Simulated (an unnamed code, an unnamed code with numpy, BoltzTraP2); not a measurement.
# TlCl: hole mobility, acoustic against temperature, fitted and tested on a withheld row

The database entry behind the starting cell differs from later determinations by our own check (0.1 to 0.3 % short, probably kX units), so it need not match the best structure at ambient conditions.

System: TlCl, 1 Tl and 1 Cl in the cell, space group Pm-3m. Cell as run: a = 3.694, b = 3.694, c = 3.694 Å, angles 90.0, 90.0, 90.0°, 2 atoms. From the study “TlCl: polar coupling, polarons and model mobilities”.

Method: DFT LDA, scalar-relativistic, plane waves, PAW (unnamed code). Settings shared by all rows: cutoff 420 eV. The relaxation-time mobilities include in-scattering, computed again from the inputs after a first pass without it. The continuum model cannot tell whether a carrier traps itself on a few atoms, as holes do in many halides and oxides. Two models stand side by side: the polaron model dresses the carrier and counts polar modes alone, while the relaxation-time model keeps the bare mass and adds acoustic and impurity scattering, so their mobilities need not agree. Hellwarth's formula also reads low where kT is well under the phonon energy, by about 3kT/2ħω. These are closed-form models on parabolic, isotropic bands, good for trends.

Models at n = N_ionised = 1e16 cm^-3; no intervalley or optical deformation scattering.

The table, with one value held back:

```csv
temperature (K),"hole mobility, acoustic (cm²/Vs)"
100,20700
150,11300
200,7330
300,3990
400,2590
500,1850
700,?
```

**Question.** What hole mobility, acoustic should the row at temperature = 700 K hold? Fit a suitable law to the other rows.

**Law.** Phonon-limited mobilities often follow a power of the temperature over a limited range, a straight line of ln μ against ln T. Only rows from 200 K up are used. In symbols, ln μ = c0 + c1 ln T, with hole mobility, acoustic in cm²/Vs.

**Fit.** Least squares on 4 rows: the means are 5.80205 for ln T and 8.14337 for ln μ; the sums about the means are Sxx = 0.469506 and Sxy = -0.705328. So c1 = Sxy/Sxx = -1.5023 and c0 = 8.14337 − c1 × 5.80205 = 16.86.

```csv
temperature (K),ln T,ln μ,computed,fit,computed − fit
200,5.2983,8.8997,7330,7334.6,-4.6
300,5.7038,8.2915,3990,3988.5,1.5
400,5.9915,7.8594,2590,2588.9,1.1
500,6.2146,7.5229,1850,1851.6,-1.6
```

The exponent is c1 = -1.5, so μ goes as T^-1.5 over this range. This recovers the T^(−3/2) law that the deformation-potential formula has built in.

**Prediction.** At temperature = 700 K, ln T = 6.5511, the fit gives ln μ = 7.0183, so the law predicts 1116.9 cm²/Vs. The computed value is 1120 cm²/Vs, 3.1 above the prediction. The row lies beyond the fitted rows, so this is an extrapolation.

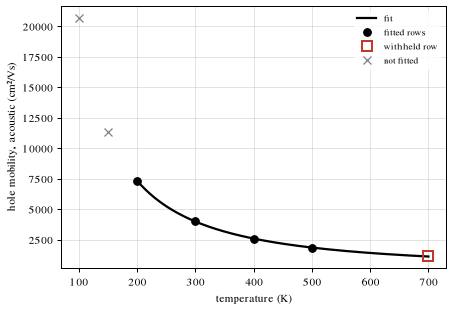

The rows, the fitted law and the withheld row.

Wall times in the study that this comes from, which may hold more runs than are used here (LDA, TlCl, 2 atoms), all on 2 threads of Arm Neoverse V1, shared host:

| program | run | k-mesh | cutoff | dense mesh | runs | wall time |
| --- | --- | --- | --- | --- | --- | --- |
| unnamed code | SCF | 6×6×6 | 420 eV | – | 2 | 0.68 to 0.95 s each |
| unnamed code | cell relaxation | 8×8×8 | 420 eV | – | 3 | 2 to 5 s each |
| unnamed code | SCF, dense-mesh levels and bands, from a saved state | 8×8×8 | 420 eV | 18×18×18 | 1 | 4.9 s |
| unnamed code | SCF and states at listed k-points, from a saved state | 8×8×8 | 420 eV | – | 1 | 3.8 s |
| BoltzTraP2 | BoltzTraP2 interpolation and integration | – | – | 18×18×18 | 1 | 5.8 s |
| unnamed code | SCF and states at listed k-points | 6×6×6 | 420 eV | – | 6 | 1.1 to 1.7 s each |
| unnamed code | DFPT phonons | 8×8×8 | 420 eV | – | 1 | 20 s |

[Launcher and loader lines and one remark on files are left out of these logs.]

[Logs are printed without paths, hosts, clocks, repeated set-up lines and the standing remarks that a program may print on its own settings, such as how far it seeks lower states.]

[Hosts, paths, dates, database ids (printed as entryN), source tags and the programs' standing remarks are cut or masked in the printed files.]
